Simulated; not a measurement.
# Sensitivity of the G0W0 gap of ZnInGaO4 (R3m)

Aim: change settings of a G0W0 run on ZnInGaO4 (R3m) and see what moves.

Calculated with an electronic-structure code; G0W0 on PBE, plane waves, norm-conserving pseudopotentials.

## (1) Set-up

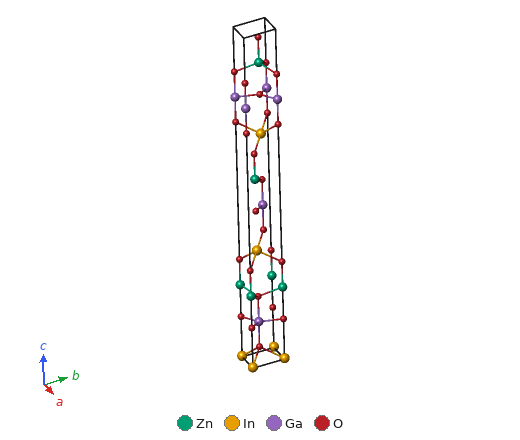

Start, viewed slightly off an axis; zinc teal, indium orange, gallium purple, oxygen red. This picture shows the conventional cell, with its axes. Bonds to atoms that aren't drawn are left out. Some periodic images of atoms are drawn too.

The cell and positions are those that the Materials Project relaxed with its own functionals (PBE, PBE+U or r2SCAN), kept fixed.

## (2) The base run: 4×4×4 mesh, 193 empty bands, screening to 100 eV, norm-conserving files

Now the one-shot GW correction: screening in the RPA, then the self-energy of the levels asked for. This step takes norm-conserving files.

input.yaml

```yaml
crystal:
  lattice:
    - [1.6803268679, 0.9701371695, 8.713405462]
    - [-1.6803268679, 0.9701371695, 8.713405462]
    - [0.0, -1.940274339, 8.713405462]
  atoms:
    - { symbol: Zn, position: [0.218382, 0.218382, 0.218382] }
    - { symbol: In, position: [0.002768, 0.002768, 0.002768] }
    - { symbol: Ga, position: [0.787034, 0.787034, 0.787034] }
    - { symbol: O, position: [0.295143, 0.295143, 0.295143] }
    - { symbol: O, position: [0.711358, 0.711358, 0.711358] }
    - { symbol: O, position: [0.121717, 0.121717, 0.121717] }
    - { symbol: O, position: [0.863599, 0.863599, 0.863599] }
kpoints:
  mp_grid: { grid: [4, 4, 4] }
hamiltonian:
  xc: pbe
  pseudopotentials: { kind: nc }
scf:
  occupations: { method: fixed }
gw:
  n_empty_bands: 193
  ecut_chi: 100
  qp_bands: [v2, c2]
  qp_kpoints: band_edges
  screening: { model: contour_deformation }
```

Command:

```bash
$ dft run input.yaml --threads 2 --pin off --max-ram 92160MiB --backend cuda --events-out ev --progress --plain --runs-dir out --devices 1 --max-vram 13GiB
```

Numbers of over 12 decimals in the logs are rounded to 6 here.

The program printed:

```text
GPUs: using 1 of 1 available (devices: 1).
Engine: dft, x86_64-unknown-linux-gnu
Pseudopotentials: kind: nc
Pseudopotential: Zn, nc, valence charge 20, recommended cutoff 1142.878222 eV (normal), Zn.nc.paw
Pseudopotential: In, nc, valence charge 13, recommended cutoff 952.398519 eV (normal), In.nc.paw
Pseudopotential: Ga, nc, valence charge 13, recommended cutoff 1088.45545 eV (normal), Ga.nc.paw
Pseudopotential: O, nc, valence charge 6, recommended cutoff 1240 eV (normal), O.nc.paw
Functional definition: PBE
  parameter kappa = 0.804
  parameter beta = 0.066725
  exchange = pbe_x(kappa = kappa, mu = beta*pi^2/3)
  correlation = pbe_c(beta = beta)
device memory: the entry about to start is reckoned to put 4.3 GiB on a device that reports 41.5 GiB free (of which the cap on the GPU budget leaves the run 13.0 GiB)
GPU FFT provider: cuFFT
GPU libraries: cuBLAS 13.8.2, cuFFT 12.4.0, cuSOLVER 12.3.4
Crystal: 7 atoms, lattice volume = 85.225 Å³
Basis set: ecut = 1240 eV, 8445 PW (Γ)
Bands: 42, of which v1, the nominal top of the filled ones, is band 35 counted from 1 (34 counted from 0)
Symmetry: 6 space group operations
Space group: R3m (ITA 160), of the structure as read, at distance tolerance 4.4e-5 Å
k-points: 13 of 64 (time reversal used)
Non-local potential: Zn, projectors of the file, l = 0: 2, l = 1: 2, l = 2: 2, l = 3: 1
Non-local potential: In, projectors of the file, l = 0: 2, l = 1: 2, l = 2: 2, l = 3: 1
Non-local potential: Ga, projectors of the file, l = 0: 2, l = 1: 2, l = 2: 2
Non-local potential: O, projectors of the file, l = 0: 2, l = 1: 2, l = 2: 1
Initial density: superposition of atomic densities (chi_scale 0.1, normalization cell, long waves 26 % of neutral atoms (reshape's long-wave potential 1.26 eV rms, cloud 2.08 Å wide))
Initial wavefunctions: pseudopotential atomic-orbital guess
GPU buffer pool allocated for 1259712 grid points (all kernels)
GPU transforms: local potential and band sums: pruned to the plane-wave sphere, on 108×108×108
Functional: x = pbe(κ = 0.804, μ = 0.219515), c = pbe(β = 0.066725)
SCF iter   1: F=—  HF=-11437.477073 eV  |F-HF|=—  |Δ(HF+E_count)|=         —  Δρ=1.12e-1  dr2=8.50e0  ethr=3.10e-3  ⟨swp⟩=4.7  Hψ=1790  notcnv=0  defer=65
preconditioner: auto → Resta (q_TF=auto, 2.640 Å⁻¹)  ε∞=4.8  [insulator: Δε(μ)=0.708 eV  Ē_g=16.231 eV  n_scr=30 (ndim 8)  ℏωp=31.7 eV  f_vac=0.006  ε∞_Penn≈4.8]
SCF iter   2: F=—  HF=-11434.949864 eV  |F-HF|=—  |Δ(HF+E_count)|=    2.53e0  Δρ=3.82e-2  dr2=1.51e0  ethr=3.10e-3  ⟨swp⟩=3.0  Hψ=1161  notcnv=0  defer=63
SCF iter   3: F=—  HF=-11434.521062 eV  |F-HF|=—  |Δ(HF+E_count)|=   4.29e-1  Δρ=1.35e-2  dr2=1.77e-1  ethr=2.15e-3  ⟨swp⟩=2.0  Hψ=835  notcnv=0  defer=65
[...]
k-point 2: bands = [... 31 lower, 7.7627, 7.8024, 8.3433, 8.5902, 13.9604, 14.6029, 15.3495, 16.0162, ... 3 higher]
  k-point 12: bands = [... 31 lower, 8.0762, 8.0762, 8.8390, 8.8390, 11.3130, 11.6856, 14.0006, 14.8983, ... 3 higher]
--- G₀W₀: contour deformation, 7 samples at zero and on the imaginary axis and 2 off it, 64 q-points, 193 empty bands' worth ---
  eigenvalues of the whole cell's RPA ε∞ on this k-mesh (on a slab, of 1 + 4πα/V) = 5.0368, 5.6688, 5.6688; static W/v taken at q = 0 is 0.154011
  gw.qp_kpoints: band_edges: 13 of 13 stored k-points solved, in 1 pass; an edge of the gap read off the rows below is read off those points alone
  `?` marks the rows in doubt; gw_qp.tsv's column doubts and the gw_qp event give each row's grounds
    ik  band        ε_KS         Σx   Σc(E_QP)       V_xc       Z   E_QP_lin       E_QP  E_QP is
     0    34      8.8408   -33.3515     5.6399   -26.8576  0.7309     7.9319     7.9868  root
     0    35      8.8408   -33.3515     5.6399   -26.8576  0.7309     7.9319     7.9868  root
     0    36      9.9365   -11.6725    -3.1464   -15.3465  0.8021    10.4743    10.4641  root
     0    37     13.0586   -13.7845    -3.6710   -18.3331  0.7588    14.0037    13.9362  root ?
     1    34      8.4145   -29.2408     5.3122   -23.2463  0.7259     7.7054     7.7322  root
     1    35      8.4681   -31.3199     5.4238   -25.1210  0.7271     7.6540     7.6930  root
     1    36     12.5032   -13.2964    -3.4355   -17.5775  0.7763    13.3967    13.3487  root
     1    37     13.7979   -12.1485    -4.1365   -17.1923  0.7683    14.7790    14.7052  root ?
     2    34      8.3433   -28.4746     4.9881   -22.9095  0.7246     7.7496     7.7663  root
     2    35      8.5902   -30.4232     5.3329   -24.3882  0.7297     7.8605     7.8883  root
[...]
2    37     14.6029   -11.9702    -4.4302   -17.3762  0.7722    15.6821    15.5787  root ?
[...]
3    37     13.6510   -12.3378    -3.9998   -17.2281  0.7694    14.6072    14.5415  root ?
[...]
4    36     14.5463   -13.6421    -4.2500   -19.1027  0.7608    15.7557    15.7569  root ?
     4    37     15.2576   -11.7101    -4.6283   -17.3529  0.7660    16.4069    16.2721  root ?
[...]
5    36     14.5313   -13.6270    -4.2390   -19.0772  0.7610    15.7403    15.7425  root ?
     5    37     15.2566   -11.5751    -4.6301   -17.2121  0.7667    16.3904    16.2635  root ?
[...]
9    37     14.5398   -11.8535    -4.4105   -17.2255  0.7729    15.5930    15.5012  root ?
[...]
10    37     13.2554   -12.5215    -3.7689   -17.1562  0.7717    14.1788    14.1212  root ?
[...]
11    36     14.5619   -13.6570    -4.2615   -19.1291  0.7603    15.7712    15.7725  root ?
    11    37     15.2605   -11.8817    -4.6287   -17.5338  0.7650    16.4292    16.2838  root ?
    12    34      8.8390   -33.3066     5.6313   -26.8230  0.7310     7.9322     7.9868  root
    12    35      8.8390   -33.3066     5.6313   -26.8230  0.7310     7.9322     7.9868  root
    12    36     11.3130   -14.5377    -2.7678   -17.9630  0.7679    11.9966    11.9704  root
    12    37     11.6856   -13.4134    -3.0445   -17.1179  0.7670    12.3834    12.3457  root
[key lines of the parts left out:]
SCF converged after 11 iterations
Free energy (F): -11434.500286 eV
Fermi energy:    8.840841 eV
```

Elapsed: 63 s, on 1 × NVIDIA H100 80GB HBM3 (shared by 6 runs) with 2 threads of AMD EPYC 7R13 (Zen 3), shared host; peak memory 1.8 GiB.

Reading the cycles: dr2 is the Hartree energy of the density residual (eV), the measure of convergence; HF is the Harris–Foulkes estimate of the energy, which meets the free energy F at convergence.

This step gave:

* bands summed: 228
* RPA ε∞ on this mesh (eigenvalues): 5.037, 5.669, 5.669
* plane waves in the screening matrix: 195
* q-points in the mesh: 64
* G0W0 gap on the mesh: 2.477 eV
* k of the valence top: 0, 0, 0
* k of the conduction bottom: 0, 0, 0
* starting gap on the mesh: 1.096 eV
* Z at the valence top: 0.7309
* Z at the conduction bottom: 0.8021
* least direct G0W0 gap on the computed points: 2.477 eV

The gap on the mesh goes from 1.10 eV to 2.48 eV, a correction of +1.38 eV. Between the two edge states, bare exchange in place of the xc potential would open the gap by 10.17 eV, and correlation takes back 8.79 eV.

## (3) Variant: static remainder

Changes to input.yaml since step 2:

```diff
@@ -21,3 +21,3 @@
 gw:
-  n_empty_bands: 193
+  n_empty_bands: 89
   ecut_chi: 100
@@ -26 +26,2 @@
   screening: { model: contour_deformation }
+  static_remainder: true
```

The program printed:

```text
Warning: gw takes pair_densities: pseudo, which can misplace gaps by tens of per cent, since gw.static_remainder lacks the terms of the atoms
GPUs: using 1 of 1 available (devices: 1).
[...]
GPU FFT provider: cuFFT
GPU libraries: cuBLAS 13.8.2, cuFFT 12.4.0, cuSOLVER 12.3.4
Crystal: 7 atoms, lattice volume = 85.225 Å³
Basis set: ecut = 1240 eV, 8445 PW (Γ)
Bands: 42, of which v1, the nominal top of the filled ones, is band 35 counted from 1 (34 counted from 0)
[... 1 set-up line as in the run before ...]
[...]
k-points: 13 of 64 (time reversal used)
[...]
GPU buffer pool allocated for 1259712 grid points (all kernels)
[...]
SCF iter   1: F=—  HF=-11437.477073 eV  |F-HF|=—  |Δ(HF+E_count)|=         —  Δρ=1.12e-1  dr2=8.50e0  ethr=3.10e-3  ⟨swp⟩=4.7  Hψ=1790  notcnv=0  defer=65
[...]
SCF iter  11: F=-11434.500286 eV  HF=-11434.500286 eV  |F-HF|=4.66e-9  |Δ(HF+E_count)|=   4.27e-7  Δρ=9.78e-6  dr2=5.06e-8  ethr=1.43e-10  ⟨swp⟩=14.0  Hψ=2902  notcnv=0
SCF 1 converged in 11 iterations: F = -11434.500286 eV  dr2 = 5.06e-8
[...]
NSCF: frozen V_eff on 13 k-points
[...]
G₀W₀ screening: q 1/13
[... further progress lines ...]
[...]
SCF converged after 11 iterations
Free energy (F): -11434.500286 eV
[...]
Internal energy: -11434.500286 eV  (E = F + TS)
E sigma→0 (E₀):  -11434.500286 eV
Fermi energy:    8.840841 eV
[...]
--- Band table (eV; the first three rows and the last of 13) ---
[...]
0    34      8.8408   -29.9178     4.9442   -24.0793  0.7342     7.8807     7.9466  root ?
     0    35      8.8408   -29.9178     4.9442   -24.0793  0.7342     7.8807     7.9466  root ?
     0    36      9.9365   -10.2830    -3.1782   -13.5128  0.8006     9.9881     9.9880  root
     0    37     13.0586   -12.1196    -3.8445   -16.5137  0.7587    13.6250    13.6081  root
     1    34      8.4145   -27.2427     4.8774   -21.6036  0.7279     7.6158     7.6529  root
     1    35      8.4681   -28.3859     4.8177   -22.7740  0.7298     7.6318     7.6740  root
     1    36     12.5032   -11.9754    -3.5197   -15.9377  0.7760    12.9530    12.9458  root
     1    37     13.7979   -10.7093    -4.2037   -15.4227  0.7679    14.3203    14.3076  root
     2    34      8.3433   -26.1652     4.4862   -21.1455  0.7265     7.7962     7.8098  root
     2    35      8.5902   -27.9146     4.7910   -22.3823  0.7321     7.8163     7.8488  root
[...]
6    34      8.0673   -28.4852     5.1394   -22.4496  0.7260     7.1009     7.1711  root ?
[...]
7    34      8.8399   -29.9035     4.9416   -24.0677  0.7342     7.8799     7.9457  root ?
     7    35      8.8399   -29.9035     4.9416   -24.0677  0.7342     7.8799     7.9457  root ?
[...]
11    36     14.5619   -11.8956    -4.4503   -16.9778  0.7600    15.2139    15.1938  root
    11    37     15.2605   -10.6189    -4.6529   -15.9350  0.7646    15.9480    15.9238  root
    12    34      8.8390   -29.8893     4.9390   -24.0562  0.7342     7.8791     7.9449  root ?
    12    35      8.8390   -29.8893     4.9390   -24.0562  0.7342     7.8791     7.9449  root ?
    12    36     11.3130   -13.0250    -2.8970   -16.1768  0.7675    11.5709    11.5678  root
    12    37     11.6856   -12.1082    -3.1587   -15.6277  0.7664    12.0546    12.0464  root
```

Run time: 64 s. Hardware: 1 × NVIDIA H100 80GB HBM3 (shared by 6 runs) with 2 threads; peak memory 1.5 GiB; 90 s of CPU time.

Against the base:

```
         setting  base  variant
     empty bands   193       89
static remainder     -     true
```

```csv
quantity,variant,base
starting gap on the mesh,1.096,1.096
G0W0 gap on the mesh,2.041,2.477
least direct G0W0 gap on the computed points,2.041,2.477
Z at the valence top,0.734,0.731
Z at the conduction bottom,0.801,0.802
```

## (4) Results

```json
{"base": "2.48 eV, 63 s", "static remainder": "2.04 eV, 64 s"}
```

What this shows: Static remainder: the gap moves by −0.44 eV; such settings are too crude to quote. The variant differs from the base in empty bands and static remainder together, so the change can't be laid to one of them. This option needs pseudo pair densities, which the log warns can misplace gaps. All runs here use a coarse mesh and modest cutoffs; they test settings and are not final values. A d shell, filled or nearly so, lies near the gap. One-shot GW converges very slowly in bands there, not always from below, and on a semilocal start the gap tends to come out low; starts rich in exact exchange can overshoot instead. The many-body steps are scalar-relativistic: spin-orbit coupling is not in them.

[Paths, hosts, dates, memory and timing lines, banners, echoed tables and standing remarks are left out of the program output.]

[Logs are printed without paths, hosts, clocks, repeated set-up lines and the standing remarks that a program may print on its own settings, such as how far it seeks lower states.]

[Runs of the session that timed out or met a known fault of the program may be left out.]

[Cells called generated may have been cut or substituted from an entry of the Crystallography Open Database or the Materials Project.]

[Hosts, paths, dates, database ids (printed as entryN), source tags and the programs' standing remarks are cut or masked in the printed files.]
